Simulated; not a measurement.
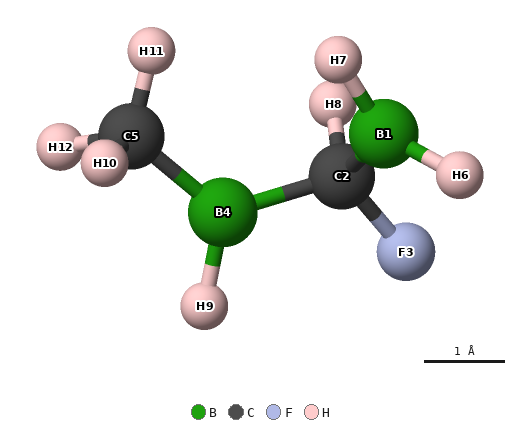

The input geometry (ball-and-stick view, seen at a tilt; atoms are numbered from 1 in the order of the input).

Geometry relaxation of C2H7B2F (part 1 of 2)

C2H7B2F, SMILES BC(F)BC, computed with RKS PBE0-D4/def2-TZVP.

The geometry: PBE-D4/def2-SVP start. Figures and captions count atoms from 1; the log counts them from 0 in places.

## Input
```yaml
crystal:
  periodic: [false, false, false]
  atoms:
    - {symbol: B, position_ang: [1.466627, -0.315740, 0.916212]}
    - {symbol: C, position_ang: [-0.028104, -0.716576, 0.953271]}
    - {symbol: F, position_ang: [-0.563575, -0.941590, 2.222024]}
    - {symbol: B, position_ang: [-0.841203, 0.316418, 0.083190]}
    - {symbol: C, position_ang: [-0.598329, 0.557054, -1.441537]}
    - {symbol: H, position_ang: [2.054667, -0.042940, 1.942724]}
    - {symbol: H, position_ang: [2.036838, -0.246572, -0.154865]}
    - {symbol: H, position_ang: [-0.100383, -1.653691, 0.330371]}
    - {symbol: H, position_ang: [-1.692666, 0.959865, 0.673759]}
    - {symbol: H, position_ang: [-0.206460, 1.594959, -1.555570]}
    - {symbol: H, position_ang: [0.111456, -0.130445, -1.940766]}
    - {symbol: H, position_ang: [-1.561967, 0.564259, -1.994813]}
basis:
  gaussian: {orbitals: def2-TZVP}
hamiltonian: {xc: pbe0, dispersion: d4}
relax: {f_tol: 0.005, max_steps: 150}
```

Hardware: 4 threads of Arm Neoverse V1, 23 GiB of memory available, shared host.

Launch command:
```bash
dft run in.yaml --threads 4 --pin off --events-out ev --progress --plain --max-ram 10444MiB
```

## The program's output
```
Functional definition: PBE0
  name "PBE0"
  cite "Adamo & Barone, J. Chem. Phys. 110, 6158 (1999) doi:10.1063/1.478522"
  cite "Perdew, Burke & Ernzerhof, Phys. Rev. Lett. 77, 3865 (1996) doi:10.1103/PhysRevLett.77.3865"
  parent pbe
  parameter a = 0.25
  parameter kappa = 0.804
  parameter beta = 0.06672455060314922
  exchange = (1 - a)*pbe_x(kappa = kappa, mu = beta*pi^2/3) + a*exact_x
  correlation = pbe_c(beta = beta)
1162 factors; their error is unknown
mean field evaluation 1: about -6245.0985 eV, gradient 5.4e1 eV
mean field evaluation 2: about -6244.5310 eV, gradient 5.3e1 eV
mean field evaluation 4: about -6251.6970 eV, gradient 1.9e0 eV
mean field evaluation 8: about -6251.7080 eV, gradient 2.4e-2 eV
mean field evaluation 16: about -6251.7023 eV, gradient 2.0e-4 eV
mean field -6251.70226463 eV, -229.7458206691 hartree, gradient 2.0e-5 eV, S^2 0.000000; 0 other end points of the search recorded, 0 dependent functions left out
the calculation of the forces begins
reference -6251.70229972 eV, -229.7458219587 hartree; 19, 19 occupied and 178, 178 virtual orbitals, 1162 factors
relax step   1: F+E_penalty+E_count = -6251.86687727 eV  Δ(F+E_penalty+E_count) = +0.000e0 eV  max|allowed force component| = 4.689e-1 eV/Å  Δτ_max = 0.0000 Å  (28 SCF iters, accepted)
these checks for a lower state are left out or cut short: starts, cluster_reference, orbital_swaps, neighbouring_geometries, increment
1162 factors; their error is unknown
mean field -6251.74266643 eV, -229.7473054077 hartree, gradient 1.0e-5 eV, S^2 0.000000; 0 other end points of the search recorded, 0 dependent functions left out
the calculation of the forces begins
reference -6251.74270136 eV, -229.7473066915 hartree; 19, 19 occupied and 178, 178 virtual orbitals, 1162 factors
relax step   2: F+E_penalty+E_count = -6251.90764751 eV  Δ(F+E_penalty+E_count) = -4.077e-2 eV  max|allowed force component| = 1.857e-1 eV/Å  Δτ_max = 0.0283 Å  (31 SCF iters, accepted)
these checks for a lower state are left out or cut short: starts, cluster_reference, orbital_swaps, neighbouring_geometries, increment
1162 factors; their error is unknown
mean field evaluation 32: about -6251.7461 eV, gradient 9.8e-6 eV
mean field -6251.74605901 eV, -229.7474300831 hartree, gradient 9.8e-6 eV, S^2 0.000000; 0 other end points of the search recorded, 0 dependent functions left out
the calculation of the forces begins
reference -6251.74609389 eV, -229.7474313647 hartree; 19, 19 occupied and 178, 178 virtual orbitals, 1162 factors
relax step   3: F+E_penalty+E_count = -6251.91106461 eV  Δ(F+E_penalty+E_count) = -3.417e-3 eV  max|allowed force component| = 1.630e-1 eV/Å  Δτ_max = 0.0334 Å  (31 SCF iters, accepted)
these checks for a lower state are left out or cut short: starts, cluster_reference, orbital_swaps, neighbouring_geometries, increment
1162 factors; their error is unknown
mean field -6251.74737023 eV, -229.7474782692 hartree, gradient 9.5e-6 eV, S^2 0.000000; 0 other end points of the search recorded, 0 dependent functions left out
the calculation of the forces begins
reference -6251.74740509 eV, -229.7474795504 hartree; 19, 19 occupied and 178, 178 virtual orbitals, 1162 factors
relax step   4: F+E_penalty+E_count = -6251.91233607 eV  Δ(F+E_penalty+E_count) = -1.271e-3 eV  max|allowed force component| = 4.432e-2 eV/Å  Δτ_max = 0.0147 Å  (32 SCF iters, accepted)
these checks for a lower state are left out or cut short: starts, cluster_reference, orbital_swaps, neighbouring_geometries, increment
1162 factors; their error is unknown
mean field -6251.74769477 eV, -229.7474901961 hartree, gradient 9.5e-6 eV, S^2 0.000000; 0 other end points of the search recorded, 0 dependent functions left out
the calculation of the forces begins
reference -6251.74772964 eV, -229.7474914776 hartree; 19, 19 occupied and 178, 178 virtual orbitals, 1162 factors
relax step   5: F+E_penalty+E_count = -6251.91264596 eV  Δ(F+E_penalty+E_count) = -3.099e-4 eV  max|allowed force component| = 2.867e-2 eV/Å  Δτ_max = 0.0053 Å  (32 SCF iters, accepted)
these checks for a lower state are left out or cut short: starts, cluster_reference, orbital_swaps, neighbouring_geometries, increment
1162 factors; their error is unknown
mean field -6251.74804614 eV, -229.7475031085 hartree, gradient 9.6e-6 eV, S^2 0.000000; 0 other end points of the search recorded, 0 dependent functions left out
the calculation of the forces begins
reference -6251.74808101 eV, -229.7475043902 hartree; 19, 19 occupied and 178, 178 virtual orbitals, 1162 factors
relax step   6: F+E_penalty+E_count = -6251.91292486 eV  Δ(F+E_penalty+E_count) = -2.789e-4 eV  max|allowed force component| = 1.454e-2 eV/Å  Δτ_max = 0.0154 Å  (31 SCF iters, accepted)
these checks for a lower state are left out or cut short: starts, cluster_reference, orbital_swaps, neighbouring_geometries, increment
1162 factors; their error is unknown
mean field -6251.74827984 eV, -229.7475116970 hartree, gradient 9.6e-6 eV, S^2 0.000000; 0 other end points of the search recorded, 0 dependent functions left out
the calculation of the forces begins
reference -6251.74831473 eV, -229.7475129791 hartree; 19, 19 occupied and 178, 178 virtual orbitals, 1162 factors
relax step   7: F+E_penalty+E_count = -6251.91307425 eV  Δ(F+E_penalty+E_count) = -1.494e-4 eV  max|allowed force component| = 2.296e-2 eV/Å  Δτ_max = 0.0169 Å  (31 SCF iters, accepted)
these checks for a lower state are left out or cut short: starts, cluster_reference, orbital_swaps, neighbouring_geometries, increment
1162 factors; their error is unknown
mean field evaluation 64: about -6251.7401 eV, gradient 2.0e-4 eV
mean field -6251.74013735 eV, -229.7472124659 hartree, gradient 9.7e-6 eV, S^2 0.000000; 0 other end points of the search recorded, 0 dependent functions left out
the calculation of the forces begins
reference -6251.74017222 eV, -229.7472137473 hartree; 19, 19 occupied and 178, 178 virtual orbitals, 1162 factors
relax step   8: F+E_penalty+E_count = -6251.90497895 eV  Δ(F+E_penalty+E_count) = +8.095e-3 eV  max|allowed force component| = 2.778e-1 eV/Å  Δτ_max = 0.0376 Å  (31 SCF iters, rejected (line search))
these checks for a lower state are left out or cut short: starts, cluster_reference, orbital_swaps, neighbouring_geometries, increment
1162 factors; their error is unknown
mean field -6251.74830086 eV, -229.7475124695 hartree, gradient 9.5e-6 eV, S^2 0.000000; 0 other end points of the search recorded, 0 dependent functions left out
the calculation of the forces begins
reference -6251.74833575 eV, -229.7475137516 hartree; 19, 19 occupied and 178, 178 virtual orbitals, 1162 factors
relax step   9: F+E_penalty+E_count = -6251.91313342 eV  Δ(F+E_penalty+E_count) = -5.917e-5 eV  max|allowed force component| = 1.119e-2 eV/Å  Δτ_max = 0.0146 Å  (31 SCF iters, accepted)
these checks for a lower state are left out or cut short: starts, cluster_reference, orbital_swaps, neighbouring_geometries, increment
1162 factors; their error is unknown
mean field -6251.74841433 eV, -229.7475166394 hartree, gradient 9.5e-6 eV, S^2 0.000000; 0 other end points of the search recorded, 0 dependent functions left out
the calculation of the forces begins
reference -6251.74844923 eV, -229.7475179219 hartree; 19, 19 occupied and 178, 178 virtual orbitals, 1162 factors
relax step  10: F+E_penalty+E_count = -6251.91318130 eV  Δ(F+E_penalty+E_count) = -4.788e-5 eV  max|allowed force component| = 4.429e-3 eV/Å  Δτ_max = 0.0062 Å  (32 SCF iters, accepted)
1162 factors; their error is unknown
mean field evaluation 96: about -6251.7535 eV, gradient 2.5e-2 eV
```

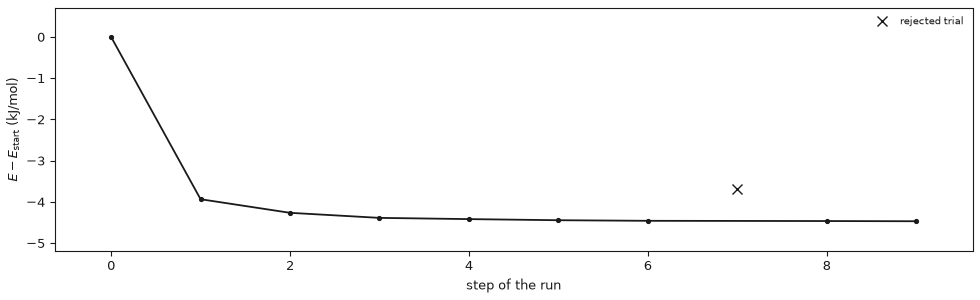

Progress of the relaxation, step by step (the first geometry is step 0 here and step 1 in the log).

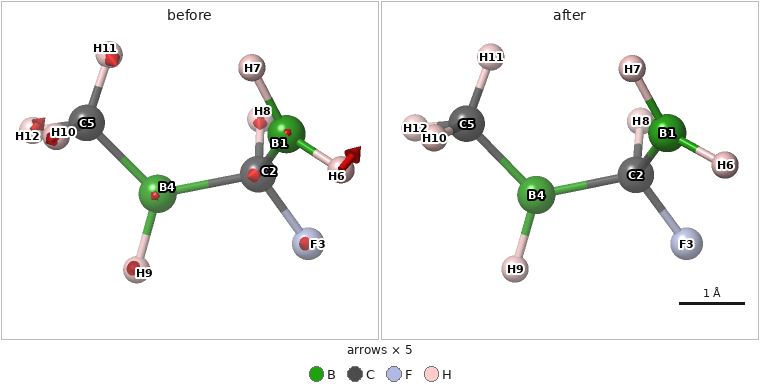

Before (left) and after (right) the relaxation, at one scale (ball-and-stick view, seen at a tilt). The red arrows give the displacements, magnified 5 times. After 9 geometry steps the energy has fallen by 4.47 kJ/mol. Largest force component: 0.47 eV/Å at the start, 0.0044 eV/Å at the end. The line search rejected the trial step at point 7 (counted from 0) and went back. The largest move after the best rigid fit is that of H6, 0.11 Å. By element the largest moves are H 0.11 Å, C 0.05 Å, F 0.05 Å, B 0.03 Å. Distances before and after: B4–H9 1.220 → 1.198 Å, B1–H6 1.214 → 1.193 Å, B1–H7 1.215 → 1.195 Å, C5–H10 1.115 → 1.099 Å. Among the angles that change: B1–C2–B4 108.4° → 112.0°. (Atoms are counted from 1 in the order of the input.)

```
mean field -6251.74841433 eV, -229.7475166394 hartree, gradient 9.5e-6 eV, S^2 0.000000; 1 other end points of the search recorded, 0 dependent functions left out
the calculation of the forces begins
reference -6251.74844923 eV, -229.7475179219 hartree; 19, 19 occupied and 178, 178 virtual orbitals, 1162 factors
Total energy: -6251.91321620 eV, -229.7535729964 hartree
Atom 0 at     1.481537    -0.329514     0.914142 Å, force     0.001638    -0.002566    -0.001053 eV/Å
Atom 1 at    -0.022821    -0.668806     0.938323 Å, force     0.001301     0.002068    -0.000459 eV/Å
Atom 2 at    -0.546633    -0.901324     2.206975 Å, force    -0.000896    -0.000574     0.003302 eV/Å
Atom 3 at    -0.863415     0.333685     0.080252 Å, force     0.000724    -0.002291    -0.000447 eV/Å
Atom 4 at    -0.600284     0.564999    -1.433747 Å, force     0.001691     0.004429     0.001476 eV/Å
Atom 5 at     2.080312    -0.149791     1.930358 Å, force    -0.001309     0.000792     0.000716 eV/Å
Atom 6 at     2.032526    -0.242247    -0.142256 Å, force     0.000040     0.001674     0.000543 eV/Å
Atom 7 at    -0.094758    -1.611721     0.353946 Å, force    -0.001059    -0.001831    -0.001876 eV/Å
Atom 8 at    -1.732285     0.935455     0.643859 Å, force     0.000126     0.001572     0.001372 eV/Å
Atom 9 at    -0.256339     1.599979    -1.566428 Å, force    -0.000948    -0.000577    -0.001201 eV/Å
Atom 10 at     0.136662    -0.094770    -1.894240 Å, force     0.001413    -0.001799    -0.000419 eV/Å
Atom 11 at    -1.537601     0.509056    -1.997182 Å, force    -0.002722    -0.000899    -0.001954 eV/Å
Dipole moment:     0.073234     0.024048    -0.458388 e Å
```

The PBE0-D4/def2-TZVP relaxation behind this (12 atoms in its input) took 34 s (wall time) on 4 threads of Arm Neoverse V1. The machine was shared, so the time is rough. The program was a development build.
